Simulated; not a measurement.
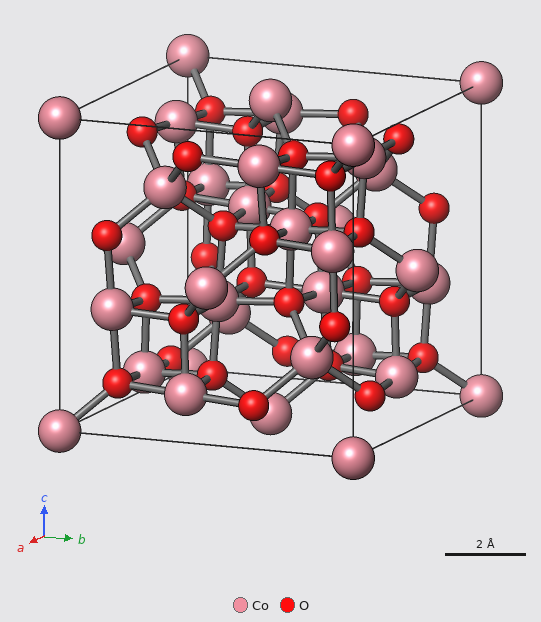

The structure as given in the input (ball-and-stick view of the cell 4 times as large as that of the calculation, set on its symmetry axes, seen slightly off an axis).

Co3O4: geometry relaxation (part 1 of 3)

Co3O4 (14 atoms in the cell), computed with DFT PBE+U, scalar-relativistic, plane waves, PAW, Ueff = 3.32 eV on Co d, spin-polarised.

The structure derives from an entry of the Crystallography Open Database. Figures and captions count atoms from 1; the log counts them from 0 in places.

**Log**
```
Co: projections on atomic orbitals take those of the free atom [Ne] 3s2 3p6 3d7 4s2, of charge +0.00 (hamiltonian.pseudopotentials.projection_atoms); the dataset's partial waves leave at most 1.4e-6 of an orbital's norm unspanned inside its sphere
O: projections on atomic orbitals take those of the free atom [He] 2s2 2p4, of charge +0.00 (hamiltonian.pseudopotentials.projection_atoms); the dataset's partial waves leave at most 1.9e-8 of an orbital's norm unspanned inside its sphere
Engine: dft, aarch64-unknown-linux-gnu
Pseudopotentials: kind: paw
Pseudopotential: Co, paw, valence charge 17, recommended cutoff 420 eV (normal), Co.paw
Pseudopotential: O, paw, valence charge 6, recommended cutoff 420 eV (normal), O.paw
Functional definition: PBE
  parameter kappa = 0.804
  parameter beta = 0.06672455060314922
  exchange = pbe_x(kappa = kappa, mu = beta*pi^2/3)
  correlation = pbe_c(beta = beta)
Crystal: 14 atoms, lattice volume = 131.145 Å³
Basis set: ecut = 420 eV, 2637 PW (Γ), exchange–correlation on 80×80×80 points (8 copies of the dense FFT grid, shifted against one another)
Bands: 102, of which v1, the nominal top of the filled ones, is band 75 counted from 1 (74 counted from 0)
Symmetry: 48 space group operations
Space group: Fd-3m (ITA 227), of the structure as read, at distance tolerance 5.1e-5 Å
Magnetic group: BNS 227.128 (UNI 1630), of the structure as read, at distance tolerance 5.1e-5 Å
k-points: 8 of 64
Non-local potential: Co, projectors of the file, l = 0: 3, l = 1: 2, l = 2: 3, l = 3: 1
Non-local potential: O, projectors of the file, l = 0: 2, l = 1: 2, l = 2: 1
PAW form: soft (Blöchl's): semilocal exchange-correlation on the pseudo side does not see the compensation charge
PAW one-centre angular grid: Co, 590 points (default); XC on 64 Gauss nodes
PAW one-centre angular grid: O, 110 points (default); XC on 64 Gauss nodes
Initial density: superposition of atomic densities (chi_scale 0.1, normalization cell, long waves kept (reshape's long-wave potential 0.03 eV rms))
Starting moments: Σ|m| = 18.64 μB on 14 of 14 sites
Initial wavefunctions: pseudopotential atomic-orbital guess
Functional: x = pbe(κ = 0.804, μ = 0.2195149727645171), c = pbe(β = 0.06672455060314922)
SCF iter   1: F=—  HF=-35284.496703 eV  |F-HF|=—  |Δ(HF+E_count)|=         —  Δρ=3.10e-1 (↑1.02e-1 ↓3.10e-1)  dr2=1.44e2  dr2_m=2.20e1  M=7.863 μB ∫|m|=7.977 μB  β_m=0.30  ethr=3.10e-3  ⟨swp⟩=5.4  Hψ=5509  notcnv=0  defer=14
preconditioner: auto → Kerker (q_TF=auto, 2.790 Å⁻¹)  [metal: Δε(μ)=0.015 eV  Ē_g=13.795 eV  σ=0.100 eV  W_gap=0.08  n_scr=58 (ndim 8)  ℏωp=32.7 eV  f_vac=0.000  D(μ)=9.93/eV (n_scr^D=112)]
spin=Collinear: Kerker preconditioning applied to the charge; magnetization (m = ρ↑ − ρ↓) channel mixes plain (no charge-response kernel on spin).
SCF iter   2: F=—  HF=-35274.915744 eV  |F-HF|=—  |Δ(HF+E_count)|=    9.58e0  Δρ=2.35e-1 (↑5.93e-2 ↓2.35e-1)  dr2=7.58e1  dr2_m=1.59e1  M=18.251 μB ∫|m|=18.253 μB  β_m=0.30  ethr=3.10e-3  ⟨swp⟩=3.0  Hψ=3567  notcnv=0  defer=248
SCF iter   3: F=—  HF=-35274.343617 eV  |F-HF|=—  |Δ(HF+E_count)|=   5.72e-1  Δρ=1.93e-1 (↑6.18e-2 ↓1.93e-1)  dr2=6.53e1  dr2_m=6.82e0  M=13.353 μB ∫|m|=13.410 μB  β_m=0.30  ethr=3.10e-3  ⟨swp⟩=3.0  Hψ=3412  notcnv=0  defer=206
SCF iter   4: F=—  HF=-35273.105531 eV  |F-HF|=—  |Δ(HF+E_count)|=    1.24e0  Δρ=5.05e-2 (↑4.03e-2 ↓5.05e-2)  dr2=2.12e0  dr2_m=1.59e0  M=13.222 μB ∫|m|=13.282 μB  β_m=0.30  ethr=3.10e-3  ⟨swp⟩=2.1  Hψ=2443  notcnv=0  defer=218
SCF iter   5: F=—  HF=-35274.270974 eV  |F-HF|=—  |Δ(HF+E_count)|=    1.17e0  Δρ=8.71e-2 (↑3.62e-2 ↓8.71e-2)  dr2=5.36e0  dr2_m=4.16e0  M=11.734 μB ∫|m|=11.939 μB  β_m=0.30  ethr=1.41e-3  ⟨swp⟩=2.4  Hψ=2390  notcnv=0  defer=219
SCF iter   6: F=—  HF=-35275.424648 eV  |F-HF|=—  |Δ(HF+E_count)|=    1.15e0  Δρ=6.71e-2 (↑6.19e-2 ↓6.71e-2)  dr2=7.38e-1  dr2_m=4.82e0  M=9.665 μB ∫|m|=10.518 μB  β_m=0.30  ethr=1.41e-3  ⟨swp⟩=2.0  Hψ=1836  notcnv=0  defer=223
SCF iter   7: F=—  HF=-35276.939671 eV  |F-HF|=—  |Δ(HF+E_count)|=    1.52e0  Δρ=8.92e-2 (↑8.92e-2 ↓6.38e-2)  dr2=1.13e0  dr2_m=6.86e0  M=7.803 μB ∫|m|=9.352 μB  β_m=0.30  ethr=4.92e-4  ⟨swp⟩=2.3  Hψ=2605  notcnv=0  defer=224
SCF iter   8: F=—  HF=-35278.538072 eV  |F-HF|=—  |Δ(HF+E_count)|=    1.60e0  Δρ=8.70e-2 (↑8.30e-2 ↓8.70e-2)  dr2=1.56e-1  dr2_m=8.59e0  M=6.095 μB ∫|m|=8.336 μB  β_m=0.30  ethr=4.92e-4  ⟨swp⟩=2.2  Hψ=2274  notcnv=0  defer=236
SCF iter   9: F=—  HF=-35279.956192 eV  |F-HF|=—  |Δ(HF+E_count)|=    1.42e0  Δρ=7.34e-2 (↑5.81e-2 ↓7.34e-2)  dr2=2.69e-1  dr2_m=5.18e0  M=6.000 μB ∫|m|=8.047 μB  β_m=0.30  ethr=1.04e-4  ⟨swp⟩=2.0  Hψ=2989  notcnv=0  defer=240
SCF iter  10: F=—  HF=-35280.755509 eV  |F-HF|=—  |Δ(HF+E_count)|=   7.99e-1  Δρ=5.24e-2 (↑5.21e-2 ↓5.24e-2)  dr2=2.10e-2  dr2_m=3.27e0  M=6.000 μB ∫|m|=7.720 μB  β_m=0.30  ethr=1.04e-4  ⟨swp⟩=2.0  Hψ=2038  notcnv=0  defer=240
SCF iter  11: F=—  HF=-35281.250224 eV  |F-HF|=—  |Δ(HF+E_count)|=   4.95e-1  Δρ=4.15e-2 (↑4.03e-2 ↓4.15e-2)  dr2=1.31e-2  dr2_m=2.00e0  M=6.000 μB ∫|m|=7.476 μB  β_m=0.30  ethr=1.40e-5  ⟨swp⟩=2.0  Hψ=2650  notcnv=0  defer=239
SCF iter  12: F=—  HF=-35281.563601 eV  |F-HF|=—  |Δ(HF+E_count)|=   3.13e-1  Δρ=3.63e-2 (↑3.63e-2 ↓3.00e-2)  dr2=6.32e-2  dr2_m=1.31e0  M=6.000 μB ∫|m|=7.234 μB  β_m=0.30  ethr=8.77e-6  ⟨swp⟩=2.1  Hψ=2757  notcnv=0  defer=239
Mixer restart at iter 12: flushing history
spin-set hold released at iteration 12 (site moments contracting): the magnetisation degrees of freedom join the quasi-Newton model from the next iteration; the mixer history was flushed
SCF iter  13: F=—  HF=-35281.750743 eV  |F-HF|=—  |Δ(HF+E_count)|=   1.87e-1  Δρ=2.73e-2 (↑2.73e-2 ↓2.52e-2)  dr2=1.51e-2  dr2_m=8.29e-1  M=6.000 μB ∫|m|=7.058 μB  β_m=0.61  ethr=8.77e-6  ⟨swp⟩=2.1  Hψ=2554  notcnv=0  defer=239
SCF iter  14: F=—  HF=-35282.129367 eV  |F-HF|=—  |Δ(HF+E_count)|=   3.79e-1  Δρ=1.54e-2 (↑1.54e-2 ↓2.40e-3)  dr2=2.60e-1  dr2_m=5.81e-2  M=6.000 μB ∫|m|=6.303 μB  β_m=0.55  ethr=8.77e-6  ⟨swp⟩=2.1  Hψ=2813  notcnv=0  defer=239
SCF iter  15: F=—  HF=-35282.112835 eV  |F-HF|=—  |Δ(HF+E_count)|=   1.65e-2  Δρ=4.98e-3 (↑2.83e-3 ↓4.98e-3)  dr2=6.24e-3  dr2_m=1.67e-2  M=6.000 μB ∫|m|=6.181 μB  β_m=0.77  ethr=8.77e-6  ⟨swp⟩=2.2  Hψ=3189  notcnv=0  defer=250
SCF iter  16: F=—  HF=-35282.136975 eV  |F-HF|=—  |Δ(HF+E_count)|=   2.41e-2  Δρ=2.46e-3 (↑1.23e-3 ↓2.46e-3)  dr2=3.17e-3  dr2_m=3.43e-3  M=6.000 μB ∫|m|=6.049 μB  β_m=0.89  ethr=4.16e-6  ⟨swp⟩=2.0  Hψ=2314  notcnv=0  defer=250
Mixer restart at iter 16: flushing history
SCF iter  17: F=—  HF=-35279.224235 eV  |F-HF|=—  |Δ(HF+E_count)|=         —  Δρ=9.52e-4 (↑9.52e-4 ↓7.05e-4)  dr2=5.10e-4  dr2_m=5.02e-4  M=6.000 μB ∫|m|=6.043 μB  β_m=1.00  ethr=2.11e-6  ⟨swp⟩=2.5  Hψ=2905  notcnv=0  defer=250
Mixer restart at iter 17: flushing history
SCF iter  18: F=—  HF=-35282.142481 eV  |F-HF|=—  |Δ(HF+E_count)|=    2.92e0  Δρ=1.02e-3 (↑1.02e-3 ↓6.86e-4)  dr2=2.05e-3  dr2_m=1.33e-4  M=6.000 μB ∫|m|=6.044 μB  β_m=0.89  ethr=3.33e-5  ⟨swp⟩=1.7  Hψ=2023  notcnv=0  defer=250
SCF iter  19: F=—  HF=-35282.143591 eV  |F-HF|=—  |Δ(HF+E_count)|=   1.11e-3  Δρ=1.66e-3 (↑1.54e-3 ↓1.66e-3)  dr2=8.29e-3  dr2_m=3.41e-5  M=6.000 μB ∫|m|=6.045 μB  β_m=0.89  ethr=1.37e-6  ⟨swp⟩=2.0  Hψ=2915  notcnv=0  defer=250
SCF iter  20: F=—  HF=-35282.142270 eV  |F-HF|=—  |Δ(HF+E_count)|=   1.32e-3  Δρ=3.77e-4 (↑3.77e-4 ↓2.26e-4)  dr2=2.28e-4  dr2_m=2.82e-5  M=6.000 μB ∫|m|=6.045 μB  β_m=0.86  ethr=1.37e-6  ⟨swp⟩=2.0  Hψ=2550  notcnv=0  defer=250
SCF iter  21: F=—  HF=-35282.142319 eV  |F-HF|=—  |Δ(HF+E_count)|=   4.87e-5  Δρ=3.43e-4 (↑2.52e-4 ↓3.43e-4)  dr2=2.24e-4  dr2_m=1.65e-5  M=6.000 μB ∫|m|=6.046 μB  β_m=0.71  ethr=1.52e-7  ⟨swp⟩=2.0  Hψ=2644  notcnv=0  defer=250
SCF iter  22: F=—  HF=-35282.142303 eV  |F-HF|=—  |Δ(HF+E_count)|=   1.58e-5  Δρ=1.18e-4 (↑1.01e-4 ↓1.18e-4)  dr2=8.87e-6  dr2_m=1.02e-5  M=6.000 μB ∫|m|=6.046 μB  β_m=0.86  ethr=1.49e-7  ⟨swp⟩=2.0  Hψ=1877  notcnv=0  defer=250
SCF iter  23: F=—  HF=-35282.142341 eV  |F-HF|=—  |Δ(HF+E_count)|=   3.75e-5  Δρ=7.91e-5 (↑7.91e-5 ↓7.16e-5)  dr2=9.57e-6  dr2_m=3.34e-6  M=6.000 μB ∫|m|=6.048 μB  β_m=0.89  ethr=5.92e-9  ⟨swp⟩=2.0  Hψ=2582  notcnv=0  defer=250
SCF iter  24: F=—  HF=-35282.142362 eV  |F-HF|=—  |Δ(HF+E_count)|=         —  Δρ=4.89e-5 (↑4.49e-5 ↓4.89e-5)  dr2=5.20e-7  dr2_m=2.40e-6  M=6.000 μB ∫|m|=6.050 μB  β_m=1.00  ethr=5.92e-9  ⟨swp⟩=2.0  Hψ=2566  notcnv=0  defer=250
Mixer restart at iter 24: flushing history
SCF iter  25: F=—  HF=-35279.466912 eV  |F-HF|=—  |Δ(HF+E_count)|=         —  Δρ=9.46e-3 (↑2.16e-5 ↓9.46e-3)  dr2=9.53e-2  dr2_m=2.69e-2  M=6.000 μB ∫|m|=6.047 μB  ethr=3.33e-5  ⟨swp⟩=1.5  Hψ=1700  notcnv=0  defer=250
Mixer restart at iter 25: flushing history
SCF iter  26: F=—  HF=-35282.142359 eV  |F-HF|=—  |Δ(HF+E_count)|=         —  Δρ=4.61e-5 (↑2.64e-5 ↓4.61e-5)  dr2=2.58e-6  dr2_m=7.86e-7  M=6.000 μB ∫|m|=6.049 μB  β_m=0.89  ethr=3.47e-10  ⟨swp⟩=3.0  Hψ=4126  notcnv=0  defer=248
SCF iter  27: F=—  HF=-35282.142361 eV  |F-HF|=—  |Δ(HF+E_count)|=   1.35e-6  Δρ=4.06e-5 (↑4.06e-5 ↓2.53e-5)  dr2=2.48e-6  dr2_m=4.08e-7  M=6.000 μB ∫|m|=6.050 μB  β_m=0.86  ethr=3.47e-10  ⟨swp⟩=2.0  Hψ=3088  notcnv=0  defer=248
SCF iter  28: F=—  HF=-35282.142361 eV  |F-HF|=—  |Δ(HF+E_count)|=   4.33e-7  Δρ=3.58e-5 (↑2.48e-5 ↓3.58e-5)  dr2=2.36e-6  dr2_m=2.57e-7  M=6.000 μB ∫|m|=6.050 μB  β_m=0.79  ethr=3.47e-10  ⟨swp⟩=2.1  Hψ=2586  notcnv=0  defer=248
SCF iter  29: F=—  HF=-35282.142362 eV  |F-HF|=—  |Δ(HF+E_count)|=   4.42e-7  Δρ=2.30e-5 (↑2.30e-5 ↓1.70e-5)  dr2=9.73e-7  dr2_m=1.31e-7  M=6.000 μB ∫|m|=6.050 μB  β_m=0.73  ethr=3.47e-10  ⟨swp⟩=2.0  Hψ=2566  notcnv=0  defer=248
SCF iter  30: F=—  HF=-35282.142362 eV  |F-HF|=—  |Δ(HF+E_count)|=   4.66e-7  Δρ=1.85e-5 (↑1.49e-5 ↓1.85e-5)  dr2=8.35e-7  dr2_m=5.65e-8  M=6.000 μB ∫|m|=6.050 μB  β_m=0.70  ethr=3.47e-10  ⟨swp⟩=2.0  Hψ=2582  notcnv=0  defer=248
SCF iter  31: F=—  HF=-35282.142362 eV  |F-HF|=—  |Δ(HF+E_count)|=   8.77e-8  Δρ=9.69e-6 (↑9.69e-6 ↓9.02e-6)  dr2=2.38e-7  dr2_m=2.30e-8  M=6.000 μB ∫|m|=6.050 μB  β_m=0.69  ethr=3.47e-10  ⟨swp⟩=2.0  Hψ=2538  notcnv=0  defer=248
SCF iter  32: F=-35282.142362 eV  HF=-35282.142362 eV  |F-HF|=5.25e-9  |Δ(HF+E_count)|=   6.03e-8  Δρ=3.31e-6 (↑3.31e-6 ↓2.67e-6)  dr2=3.84e-9  dr2_m=1.01e-8  M=6.000 μB ∫|m|=6.050 μB  ethr=6.67e-11  ⟨swp⟩=8.0  Hψ=7589  notcnv=0
SCF 1 converged in 32 iterations: F = -35282.142362 eV  dr2 = 3.84e-9
  greatest PAW one-centre occupation: 1.003 electrons in one spin orbital (limit 2), on the Co atom at site 5 (counted from 0), in its partial waves of l = 1
relax step   1: F+E_penalty+E_count = -35282.14236214 eV  Δ(F+E_penalty+E_count) = +0.000e0 eV  max|allowed force component| = 1.523e-1 eV/Å  Δτ_max = 0.0000 Å  P = +7.505 GPa  Ω = 131.145 Å³  (32 SCF iters, dr2 threshold 1.00e-7 eV, accepted)
Crystal: 14 atoms, lattice volume = 133.437 Å³
Initial density: handed on by an earlier stage of this run
Starting moments: Σ|m| = 18.64 μB on 14 of 14 sites; this step starts from the density that it was given
Initial wavefunctions: those handed on with the density
iter 1 solved again at ethr=3.03e-6 eV; its pass at ethr=3.10e-3 eV (dr2=4.54e-3 eV) is discarded
SCF iter   1: F=—  HF=-35282.217527 eV  |F-HF|=—  |Δ(HF+E_count)|=         —  Δρ=2.90e-3 (↑1.98e-3 ↓2.90e-3)  dr2=4.47e-3  dr2_m=6.15e-3  M=6.000 μB ∫|m|=6.057 μB  β_m=0.30  ethr=3.03e-6  ⟨swp⟩=1.9  Hψ=6647  notcnv=0
preconditioner: auto → Resta (q_TF=auto, 2.782 Å⁻¹)  ε∞=6.7  [insulator: Δε(μ)=1.970 eV  Ē_g=13.596 eV  σ=0.100 eV  W_gap=1.00  n_scr=58 (ndim 8)  ℏωp=32.5 eV  f_vac=0.053  D(μ)=0.00/eV (n_scr^D=0)  ε∞_Penn≈6.7]
spin=Collinear: Resta preconditioning applied to the charge; magnetization (m = ρ↑ − ρ↓) channel mixes plain (no charge-response kernel on spin).
SCF iter   2: F=—  HF=-35282.218782 eV  |F-HF|=—  |Δ(HF+E_count)|=   1.26e-3  Δρ=1.88e-3 (↑1.57e-3 ↓1.88e-3)  dr2=1.93e-3  dr2_m=3.01e-3  M=6.000 μB ∫|m|=6.056 μB  β_m=0.59  ethr=2.98e-6  ⟨swp⟩=1.0  Hψ=1632  notcnv=0
SCF iter   3: F=—  HF=-35282.220805 eV  |F-HF|=—  |Δ(HF+E_count)|=   2.02e-3  Δρ=1.00e-3 (↑8.49e-4 ↓1.00e-3)  dr2=3.41e-3  dr2_m=4.85e-5  M=6.000 μB ∫|m|=6.054 μB  β_m=0.47  ethr=1.29e-6  ⟨swp⟩=2.0  Hψ=2518  notcnv=0
SCF iter   4: F=—  HF=-35282.220411 eV  |F-HF|=—  |Δ(HF+E_count)|=   3.94e-4  Δρ=2.25e-4 (↑1.57e-4 ↓2.25e-4)  dr2=1.29e-4  dr2_m=8.40e-6  M=6.000 μB ∫|m|=6.053 μB  β_m=0.57  ethr=1.29e-6  ⟨swp⟩=2.2  Hψ=2121  notcnv=0
SCF iter   5: F=—  HF=-35282.220449 eV  |F-HF|=—  |Δ(HF+E_count)|=   3.75e-5  Δρ=1.24e-4 (↑1.23e-4 ↓1.24e-4)  dr2=4.71e-5  dr2_m=2.00e-6  M=6.000 μB ∫|m|=6.053 μB  β_m=0.66  ethr=8.62e-8  ⟨swp⟩=2.1  Hψ=2149  notcnv=0
SCF iter   6: F=—  HF=-35282.220466 eV  |F-HF|=—  |Δ(HF+E_count)|=   1.72e-5  Δρ=7.36e-5 (↑6.20e-5 ↓7.36e-5)  dr2=1.66e-5  dr2_m=3.75e-7  M=6.000 μB ∫|m|=6.053 μB  β_m=0.68  ethr=3.14e-8  ⟨swp⟩=2.0  Hψ=2796  notcnv=0
SCF iter   7: F=-35282.220471 eV  HF=-35282.220471 eV  |F-HF|=1.70e-7  |Δ(HF+E_count)|=   5.18e-6  Δρ=2.34e-5 (↑1.08e-5 ↓2.34e-5)  dr2=9.10e-7  dr2_m=1.46e-7  M=6.000 μB ∫|m|=6.053 μB  ethr=9.33e-10  ⟨swp⟩=3.1  Hψ=5869  notcnv=0
SCF 2 converged in 7 iterations: F = -35282.220471 eV  dr2 = 9.10e-7
[... from here on the iterations of each SCF are left out, up to the last one ...]
relax step   2: F+E_penalty+E_count = -35282.22047106 eV  Δ(F+E_penalty+E_count) = -7.811e-2 eV  max|allowed force component| = 7.472e-2 eV/Å  Δτ_max = 0.0075 Å  P = +3.590 GPa  Ω = 133.437 Å³  energy of the carried Pulay correction = -1.262e-2 eV  (7 SCF iters, dr2 threshold 1.40e-6 eV, accepted)
```

Timing: a run of the PBE+U cell relaxation behind this (14 atoms in its input) took 83 s on 2 threads of Arm Neoverse V1, with a peak memory of 0.68 GiB. Command: `dft run input.yaml --threads 2 --pin off --max-ram 5120MiB --backend cpu --events-out ev --progress --plain --runs-dir out`. The host was shared, and the program was a development build.
